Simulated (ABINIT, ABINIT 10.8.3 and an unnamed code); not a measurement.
# GaAs (F-43m): Bethe-Salpeter spectra with ABINIT

Wanted: excitons and ε₂ of GaAs (F-43m), with cost.

Method: PBE and many-body steps on it, plane waves, in ABINIT 10.8.3 and the unnamed code.

## (1) Starting point

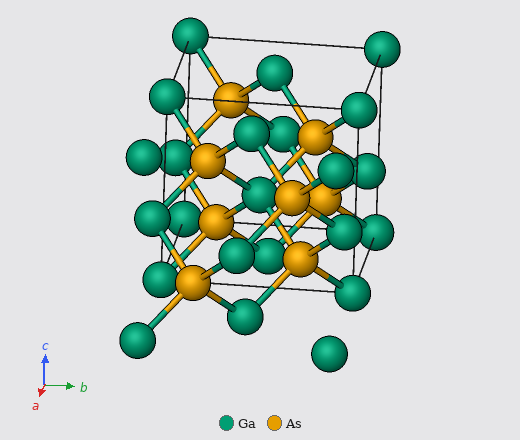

The starting structure, seen slightly off an axis (gallium teal, arsenic orange). 2×1×1 cells are drawn. This picture shows the conventional cell, with its axes. Bonds to atoms that aren't drawn are left out. Some periodic images of atoms are drawn too.

The cell and positions come from the Crystallography Open Database and are kept as given unless a step says otherwise.

## (2) Empty states on the mesh, 4×4×4 mesh, 68 bands

This step: ABINIT 10.8.3; DFT, PBE, plane waves, norm-conserving pseudopotentials.

The sums over transitions need many empty states on a uniform mesh; this step solves for them.

Contents of run.abi:

```
acell 3*1.0 Angstrom
rprim 
  0.000000000000 2.826850000000 2.826850000000
  2.826850000000 0.000000000000 2.826850000000
  2.826850000000 2.826850000000 0.000000000000
ntypat 2
znucl 31 33
natom 2
typat 1 2
xred 
  0.000000000000 0.000000000000 0.000000000000
  0.250000000000 0.250000000000 0.250000000000
pp_dirpath "pseudos"
pseudos "Ga.upf, As.upf"
ecut 45
ngkpt 4 4 4
nshiftk 1
shiftk 0 0 0
kptopt 1
chksymbreak 0
iscf -2
irdden 1
istwfk *1
nband 68
nbdbuf 6
tolwfr 1e-09
nstep 60
prtvol 0
indata_prefix "in"
outdata_prefix "out"
tmpdata_prefix "tmp"
```

Command:

```console
$ OMP_NUM_THREADS=1 mpirun -n 4 abinit run.abi > log
```

Numbers of over 12 decimals in the logs are rounded to 6 here.

What it wrote:

```text
.Version 10.8.3 of ABINIT. v10.8.2 released Aug 2026.

 Symmetries : space group F-4 3 m (#216); Bravais cF (face-center cubic)
[... echo of the input left out ...]
== DATASET  1 ==================================================================
-   mpi_nproc: 4, omp_nthreads: 1 (-1 if OMP is not activated)

--- !DatasetInfo
iteration_state: {dtset: 1, }
dimensions: {natom: 2, nkpt: 8, mband: 68, nsppol: 1, nspinor: 1, nspden: 1, mpw: 4477, }
cutoff_energies: {ecut:  45.0, pawecutdg:  -1.0, }
[...]
1.67552    1.69905    1.69905    1.70085    1.70085    1.70085    1.70364    1.70364
   1.70364    1.73489    1.73489    1.73489    1.76848    1.76848    1.76848    1.79404
   1.79404    1.79404    1.80494    1.80494
 prteigrs : prtvol=0 or 1, do not print more k-points.

== END DATASET(S) ==============================================================
================================================================================

 -outvars: echo values of variables after computation  --------
            nband          68
             nkpt           8
          spgroup         216
 [... the other variables as echoed above ...]

 Calculation completed.
```

It took 12 s on 4 MPI ranks of Arm Neoverse V2, shared host; peak memory 0.34 GiB; 50 s of CPU time.

This step gave:

- gap: 0.5078 eV
- k of the valence top: 0, 0, 0
- k of the conduction bottom: 0, 0, 0
- least direct gap: 0.5078 eV
- k points computed: 8
- lowest point of the top converged band, above the valence top: 42.46 eV

On this mesh the gap is 0.508 eV.

The density comes from a self-consistent run that is not shown.

## (3) Screening, 4×4×4 mesh, 62 bands, screening to 119.7 eV

The RPA dielectric matrix is built and inverted for each q.

This step: RPA screening on PBE, plane waves, norm-conserving pseudopotentials.

run.abi, as its differences from that of step 2:

```diff
@@ -20,10 +20,11 @@
 chksymbreak 0
-iscf -2
-irdden 1
 istwfk *1
-nband 68
-nbdbuf 6
-tolwfr 1e-09
-nstep 60
-prtvol 0
+occopt 1
+irdwfk 1
+optdriver 3
+nband 62
+ecuteps 4.4
+inclvkb 2
+awtr 1
+symchi 1
 indata_prefix "in"
```

What it wrote:

```text
.Version 10.8.3 of ABINIT. v10.8.2 released Aug 2026.

 Symmetries : space group F-4 3 m (#216); Bravais cF (face-center cubic)
[... echo of the input left out ...]
== DATASET  1 ==================================================================
-   mpi_nproc: 4, omp_nthreads: 1 (-1 if OMP is not activated)

--- !DatasetInfo
iteration_state: {dtset: 1, }
dimensions: {natom: 2, nkpt: 8, mband: 62, nsppol: 1, nspinor: 1, nspden: 1, mpw: 4477, }
cutoff_energies: {ecut:  45.0, pawecutdg:  -1.0, }
[...]
--------------------------------------------------------------------------------
[... chi0 elements left out ...]
 For q-point:  0.000010 0.000020 0.000030
  dielectric constant = 139.9032
  dielectric constant without local fields = 149.5390

  Average fulfillment of the sum rule on Im[epsilon] for q-point    1 :     22.12  [%]
[... wings left out ...]
  q-point number  2        q = ( 0.250000, 0.000000, 0.000000) [r.l.u.]
--------------------------------------------------------------------------------
[... chi0 elements left out ...]
  Average fulfillment of the sum rule on Im[epsilon] for q-point    2 :     27.13  [%]

 [... 6 further q-points ...]
```

Elapsed: 17 s, on 4 MPI ranks; peak memory 0.86 GiB; 67 s of CPU time.

This step gave:

* ε∞ with local fields, on this mesh, along the program's q direction: 139.9
* the same without local fields: 149.5
* plasma frequency: 36.65 eV
* plane waves in the screening matrix: 137

Local fields lower ε∞ by 6 %. The value itself is an artefact of the mesh, where one narrow direct gap carries too much weight.

## (4) Self-energy, 4×4×4 mesh, 62 bands, screening to 119.7 eV

The self-energy is evaluated for the states that the input lists, and the levels follow from it, in one-shot runs by the linearised quasiparticle equation.

This step: G0W0 on PBE, plane waves, norm-conserving pseudopotentials.

run.abi, as its differences from that of step 3:

```diff
@@ -23,8 +23,15 @@
 irdwfk 1
-optdriver 3
+optdriver 4
 nband 62
+gwcalctyp 0
+ecutsigx 45
+symsigma 1
+nkptgw 1
+kptgw 
+  0.0000000000 0.0000000000 0.0000000000
+bdgw 
+  20 26
 ecuteps 4.4
-inclvkb 2
-awtr 1
-symchi 1
+irdscr 1
+ppmodel 1
 indata_prefix "in"
```

What it wrote:

```text
.Version 10.8.3 of ABINIT. v10.8.2 released Aug 2026.

 Symmetries : space group F-4 3 m (#216); Bravais cF (face-center cubic)
[... echo of the input left out ...]
== DATASET  1 ==================================================================
-   mpi_nproc: 4, omp_nthreads: 1 (-1 if OMP is not activated)

--- !DatasetInfo
iteration_state: {dtset: 1, }
dimensions: {natom: 2, nkpt: 8, mband: 62, nsppol: 1, nspinor: 1, nspden: 1, mpw: 4477, }
cutoff_energies: {ecut:  45.0, pawecutdg:  -1.0, }
[...]
24   9.403 -11.528  -7.015  -3.983   0.800  -0.250 -11.104   0.424   9.827
       25   9.403 -11.528  -7.015  -3.983   0.800  -0.250 -11.104   0.424   9.827
       26   9.403 -11.528  -7.015  -3.983   0.800  -0.250 -11.104   0.424   9.827

== END DATASET(S) ==============================================================
================================================================================

 -outvars: echo values of variables after computation  --------
           etotal      0.0000000000E+00
            nband          62
             nkpt           8
          spgroup         216
 [... the other variables as echoed above ...]

 Calculation completed.
```

It took 3.8 s on 4 MPI ranks; peak memory 0.68 GiB; 15 s of CPU time.

Numbers from this step:

- G0W0 gap on the points computed: 1.174 eV
- starting gap on the mesh: 0.5078 eV
- k of the valence top: 0, 0, 0
- k of the conduction bottom: 0, 0, 0
- least direct G0W0 gap on the computed points: 1.174 eV

The gap on the mesh goes from 0.51 eV to 1.17 eV, a correction of +0.67 eV.

The gap opens by 0.666 eV; the next steps shift the empty bands rigidly by 0.666 eV.

## (5) Excitons

Light makes an electron and a hole together. The Bethe-Salpeter equation adds their screened attraction and their exchange, in a window of bands around the gap.

This step: Bethe-Salpeter equation on PBE with a scissors shift, plane waves, norm-conserving pseudopotentials.

run.abi, as its differences from that of step 4:

```diff
@@ -23,15 +23,17 @@
 irdwfk 1
-optdriver 4
-nband 62
-gwcalctyp 0
-ecutsigx 45
-symsigma 1
-nkptgw 1
-kptgw 
-  0.0000000000 0.0000000000 0.0000000000
-bdgw 
-  20 26
-ecuteps 4.4
+optdriver 99
+bs_calctype 1
+mbpt_sciss 0.666 eV
+bs_loband 20
+nband 26
+bs_exchange_term 1
+bs_coulomb_term 11
+bs_coupling 0
+bs_algorithm 1
+bs_freq_mesh 0 7 0.05 eV
+zcut 0.15 eV
+ecuteps 4
+ecutwfn 22.5
+inclvkb 2
 irdscr 1
-ppmodel 1
 indata_prefix "in"
```

What it wrote:

```text
.Version 10.8.3 of ABINIT. v10.8.2 released Aug 2026.

 Symmetries : space group F-4 3 m (#216); Bravais cF (face-center cubic)
[... echo of the input left out ...]
== DATASET  1 ==================================================================
-   mpi_nproc: 4, omp_nthreads: 1 (-1 if OMP is not activated)

--- !DatasetInfo
iteration_state: {dtset: 1, }
dimensions: {natom: 2, nkpt: 8, mband: 26, nsppol: 1, nspinor: 1, nspden: 1, mpw: 1588, }
cutoff_energies: {ecut:  22.5, pawecutdg:  -1.0, }
electrons: {nelect:   4.40000000E+01, charge:   0.00000000E+00, occopt:   1.00000000E+00, tsmear:   1.00000000E-02, }

 Exciton: Calculation of dielectric properties by solving the Bethe-Salpeter equation
 in frequency domain and reciprocal space on a transitions basis set.
 Based on a program developed by L. Reining, V. Olevano, F. Sottile,
 S. Albrecht, and G. Onida. Incorporated in ABINIT by M. Giantomassi.

.Using double precision arithmetic ; gwpc =  8

[... cell and pseudopotentials left out ...]
--------------------------------------------------------------------------------

 ==== K-mesh for the wavefunctions ====
 Number of points in the irreducible wedge :     8
[... list of points left out ...]
 Together with 24 symmetry operations and time-reversal symmetry
 yields    64 points in the full Brillouin Zone.

 ==== Q-mesh for the screening function ====
 Number of points in the irreducible wedge :     8
[... list of points left out ...]
 Together with 24 symmetry operations and time-reversal symmetry
 yields    64 points in the full Brillouin Zone.

 vcoul_init : cutoff-mode = AUXILIARY_FUNCTION
 q-points for optical limit:   1
     1)      0.000010    0.000020    0.000030
 setmesh: FFT mesh size selected  =    24x   24x   24
          total number of points  =        13824

 ==== Fundamental parameters for the solution of the Bethe-Salpeter equation: ====
 Algorithm: Direct diagonalization.
 Dimension of the v, W matrices,  npweps  = 113
 Cutoff for the wavefunctions,    npwwfn  = 1471
 Number of k-points in the IBZ,   nkibz   = 8
 Highest empty band included,     nband   = 26
 === Spin UP ===
 Number of resonant transitions          768
 Lowest occupied state                   20
 Highest occupied state                  22
 Lowest unoccupied state                 23
 Highest unoccupied state                26
 Minimum frequency [eV]           Emin    =   0.00
 Maximum frequency [eV]           Emax    =   7.00
 Frequency step [eV]              dE      =   0.05
 Lorentzian broadening [eV]       eta     =   0.15
 RPA L0 with KS energies and KS wavefunctions
 Scissors operator energy [eV] =          0.67
 Local fields effects (v term) included
 Excitonic effects (W term) included
 Full W_GG' included
 W is read from an external SCR file
 Resonant-only calculation (Hermitian case)

 Calculating epsilon_Macro(q-->0,w), along the following directions:
 q = (  0.981728  0.000000  0.000000) [r.l.u.]
 q = (  0.000000  0.981728  0.000000) [r.l.u.]
 q = (  0.000000  0.000000  0.981728) [r.l.u.]
 q = (  0.000000  0.850201  0.850201) [r.l.u.]
 q = (  0.850201  0.000000  0.850201) [r.l.u.]
 q = (  0.850201  0.850201  0.000000) [r.l.u.]
 Number of electrons calculated from density =   43.3868; Expected =   44.0000
 average of density, n =  0.142306
 r_s =    1.1882
 omega_plasma =   36.3887 [eV]

. Writing resonant excitonic Hamiltonian on file out_BSR; file size=   0.00 [Gb].
 Direct diagonalization of the resonant excitonic Hamiltonian, Matrix size= 768
. Using LAPACK sequential version.
 Excitonic eigenvalues in eV up to n=   32
   1.16266   1.16294   1.16297   2.68101   2.69200   2.69228   2.72013   2.73257
   2.73273   2.76836   2.76840   2.79210   2.79214   2.79389   2.79618   2.79621
   2.79844   2.79866   2.79867   2.80095   2.80096   2.83379   2.83443   2.83446
   2.83540   2.83562   2.83566   4.29754   4.29952   4.30102   4.31943   4.32046

 First excitonic eigenvalue=    1.16 [eV]
 Last  excitonic eigenvalue=   17.68 [eV]

 GW  direct gap       1.17  0.00 [eV]
 EXC direct gap       1.16  0.00 [eV]
 EXC binding energy   0.01  0.00 [eV]

 Excitonic eigenvalues up to the GW energy gap [eV]
  1 (  1.16  0.00)
  2 (  1.16  0.00)
  3 (  1.16  0.00)

 Macroscopic dielectric function:
 omega [eV] <KS_RPA_nlf>  <GW_RPA_nlf>  <BSE>
   0.0000 146.2144   0.0000  76.4610   0.0000  81.2481   0.0000
   0.0500 146.9575   6.6277  76.5591   0.6285  81.3573   0.7006
   0.1000 149.2006  13.8661  76.8551   1.2698  81.6868   1.4157
   0.1500 152.9673  22.4493  77.3544   1.9370  82.2429   2.1604
   0.2000 158.2201  33.3916  78.0663   2.6450  83.0357   2.9513
   0.2500 164.6604  48.2113  79.0040   3.4106  84.0807   3.8080
   0.3000 171.2003  69.2079  80.1859   4.2540  85.3984   4.7533
   0.3500 174.6567  99.5034  81.6358   5.2001  87.0160   5.8161
   0.4000 167.1645 141.3945  83.3843   6.2805  88.9683   7.0325
   0.4500 134.7360 189.0936  85.4703   7.5362  91.2992   8.4501

 Writing KS-RPA macroscopic dielectric function without local fields to file: out_RPA_NLF_MDF
 Writing GW-RPA macroscopic dielectric function without local fields to file: out_GW_NLF_MDF
 Writing EXC Macroscopic dielectric function to file: out_EXC_MDF

== END DATASET(S) ==============================================================
================================================================================

 -outvars: echo values of variables after computation  --------
           etotal      0.0000000000E+00
            nband          26
             nkpt           8
          spgroup         216
 [... the other variables as echoed above ...]

 Calculation completed.
```

Elapsed: 17 s, on 4 MPI ranks; peak memory 0.42 GiB.

This step gave:

```
direct gap of the transition levels                            : 1.174 eV
transitions in the window                                      : 768
first strong exciton (over a fiftieth of the strongest listed) : 1.163 eV
lowest state                                                   : 1.163 eV
binding of the lowest state below the direct gap               : 0.01134 eV
Coulomb term of one mesh cell                                  : 0.02052 eV
```

The binding is 0.55 times the screened Coulomb term of one mesh cell (0.02 eV), so it is not shown settled.

The lowest state lies at 1.163 eV, 0.011 eV under the direct gap.

Lines within 3 meV are set at the lowest of them, and the highest group, which the list may cut short, is left out; lines within 3 meV are set at the lowest of them, and the highest group, which the list may cut short, is left out. Exciton lines, with heights relative to the strongest:

```
position (eV)  lines merged  oscillator strength, relative
        1.163             3                            100
        2.681             1                             15
        2.692             2                             25
        2.720             1                            0.0
        2.733             2                            1.4
```

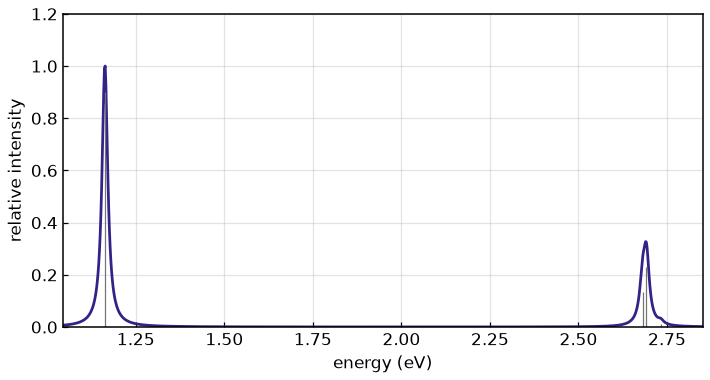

The exciton spectrum, broadened with Lorentzians of width 0.020 eV; bars mark the lines.

The ε₂ has structure finer than the step of the table below, so its rows give means over 0.5 eV, whole bins alone (the curve runs from 0 to 6.95 eV). Peaks (eV: height): BSE 1.15: 240, 2.70: 108, 4.85: 38.4; no electron-hole interaction 1.15: 217, 2.80: 108, 4.90: 56.1; Kohn-Sham, no shift 0.50: 218, 2.15: 106, 4.25: 55.6.

Mean over the three Cartesian directions of q; broadening 0.15 eV; transition window only. Limits: finite bands, cutoff and mesh; no spin-orbit coupling; coarse k mesh; exciton not shown settled in the k mesh. The ε₂ by photon energy; means over each step:

```
photon energy (eV)   BSE  no electron-hole interaction  Kohn-Sham, no shift
               0.5  11.8                          10.5                  133
               1.0   126                           113                 23.5
               1.5  59.1                          57.7                 10.8
               2.0  13.3                          11.5                 61.4
               2.5  54.6                          35.3                 22.8
               3.0  33.7                          51.2                 6.21
               3.5  6.51                          7.67                 17.4
               4.0  11.1                          9.94                 41.9
               4.5  34.3                          35.2                 23.7
               5.0  25.1                          37.0                 11.3
               5.5  6.65                          10.3                 10.7
               6.0  8.89                          12.5                 5.13
               6.5  5.71                          7.08                 1.77
```

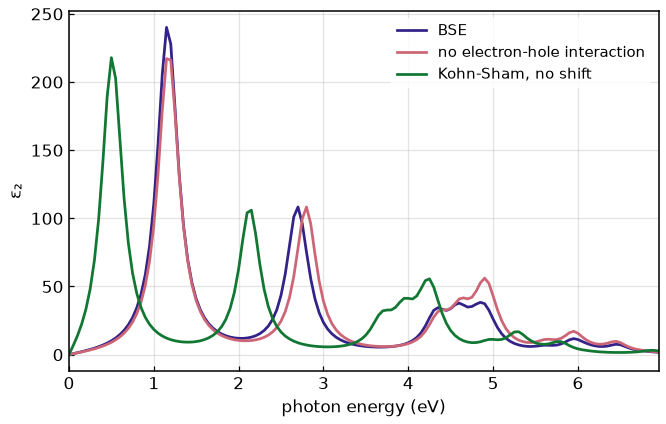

ε₂, plotted against photon energy.

## (6) Triplet (no exchange term)

run.abi, as its differences from that of step 5:

```diff
@@ -27,4 +27,4 @@
 bs_loband 20
-nband 26
-bs_exchange_term 1
+nband 24
+bs_exchange_term 0
 bs_coulomb_term 11
@@ -32,3 +32,3 @@
 bs_algorithm 1
-bs_freq_mesh 0 7 0.05 eV
+bs_freq_mesh 0 5 0.05 eV
 zcut 0.15 eV
```

What it wrote:

```text
.Version 10.8.3 of ABINIT. v10.8.2 released Aug 2026.

 Symmetries : space group F-4 3 m (#216); Bravais cF (face-center cubic)
[... echo of the input left out ...]
== DATASET  1 ==================================================================
-   mpi_nproc: 4, omp_nthreads: 1 (-1 if OMP is not activated)

--- !DatasetInfo
iteration_state: {dtset: 1, }
dimensions: {natom: 2, nkpt: 8, mband: 24, nsppol: 1, nspinor: 1, nspden: 1, mpw: 1588, }
cutoff_energies: {ecut:  22.5, pawecutdg:  -1.0, }
electrons: {nelect:   4.40000000E+01, charge:   0.00000000E+00, occopt:   1.00000000E+00, tsmear:   1.00000000E-02, }

 Exciton: Calculation of dielectric properties by solving the Bethe-Salpeter equation
 in frequency domain and reciprocal space on a transitions basis set.
 Based on a program developed by L. Reining, V. Olevano, F. Sottile,
 S. Albrecht, and G. Onida. Incorporated in ABINIT by M. Giantomassi.

.Using double precision arithmetic ; gwpc =  8

[... cell and pseudopotentials left out ...]
--------------------------------------------------------------------------------

 ==== K-mesh for the wavefunctions ====
 Number of points in the irreducible wedge :     8
[... list of points left out ...]
 Together with 24 symmetry operations and time-reversal symmetry
 yields    64 points in the full Brillouin Zone.

 ==== Q-mesh for the screening function ====
 Number of points in the irreducible wedge :     8
[... list of points left out ...]
 Together with 24 symmetry operations and time-reversal symmetry
 yields    64 points in the full Brillouin Zone.

 vcoul_init : cutoff-mode = AUXILIARY_FUNCTION
 q-points for optical limit:   1
     1)      0.000010    0.000020    0.000030
 setmesh: FFT mesh size selected  =    24x   24x   24
[...]
q = (  0.850201  0.850201  0.000000) [r.l.u.]
 Number of electrons calculated from density =   43.3868; Expected =   44.0000
 average of density, n =  0.142306
 r_s =    1.1882
 omega_plasma =   36.3887 [eV]

. Writing resonant excitonic Hamiltonian on file out_BSR; file size=   0.00 [Gb].
 Direct diagonalization of the resonant excitonic Hamiltonian, Matrix size= 384
. Using LAPACK sequential version.
 Excitonic eigenvalues in eV up to n=   32
   1.13928   1.13974   1.13977   2.61901   2.63540   2.63568   2.70661   2.70707
   2.70888   2.73683   2.73694   2.79013   2.79016   2.79200   2.79429   2.79431
   2.79751   2.79753   2.79856   2.79879   2.79881   2.83376   2.83439   2.83443
   2.83547   2.83552   2.83559   4.25210   4.26507   4.27283   4.28666   4.29334

 First excitonic eigenvalue=    1.14 [eV]
 Last  excitonic eigenvalue=   12.03 [eV]

 GW  direct gap       1.17  0.00 [eV]
 EXC direct gap       1.14  0.00 [eV]
 EXC binding energy   0.03  0.00 [eV]

 Excitonic eigenvalues up to the GW energy gap [eV]
  1 (  1.14  0.00)
  2 (  1.14  0.00)
  3 (  1.14  0.00)

 Macroscopic dielectric function:
 omega [eV] <KS_RPA_nlf>  <GW_RPA_nlf>  <BSE>
   0.0000 144.9548   0.0000  75.3428   0.0000  82.4296   0.0000
   0.0500 145.6978   6.6269  75.4408   0.6280  82.5468   0.7538
   0.1000 147.9405  13.8646  75.7366   1.2688  82.9004   1.5238
[...]
0.4000 165.8968 141.3883  82.2607   6.2764  90.7411   7.6404
   0.4500 133.4661 189.0866  84.3453   7.5316  93.2617   9.2083

 Writing KS-RPA macroscopic dielectric function without local fields to file: out_RPA_NLF_MDF
 Writing GW-RPA macroscopic dielectric function without local fields to file: out_GW_NLF_MDF
 Writing EXC Macroscopic dielectric function to file: out_EXC_MDF

== END DATASET(S) ==============================================================
================================================================================

 -outvars: echo values of variables after computation  --------
           etotal      0.0000000000E+00
            nband          24
             nkpt           8
          spgroup         216
 [... the other variables as echoed above ...]

 Calculation completed.
```

The job ended after 5.9 s (4 MPI ranks; peak memory 0.41 GiB).

The lowest triplet lies at 1.139 eV; without spin-orbit coupling triplets are dark, so no spectrum is read.

(Continued in part 2 of 3.)

[Paths, hosts, dates, memory and timing lines, banners, echoed tables and standing remarks are left out of the program output.]

[Logs are printed without paths, hosts, clocks, repeated set-up lines and the standing remarks that a program may print on its own settings, such as how far it seeks lower states.]

[Runs of the session that timed out or met a known fault of the program may be left out.]

[Hosts, paths, dates, database ids (printed as entryN), source tags and the programs' standing remarks are cut or masked in the printed files.]

[G0W0 gaps are taken among the corrected bands and points alone; a level outside them can change the order at an edge.]

[Where the unnamed code stands beside ABINIT at settings called matched, ABINIT's density can come from a denser mesh and the files from another edition; pairs whose starting gaps differed by over 0.03 eV were left out, so agreement reads better than it is.]
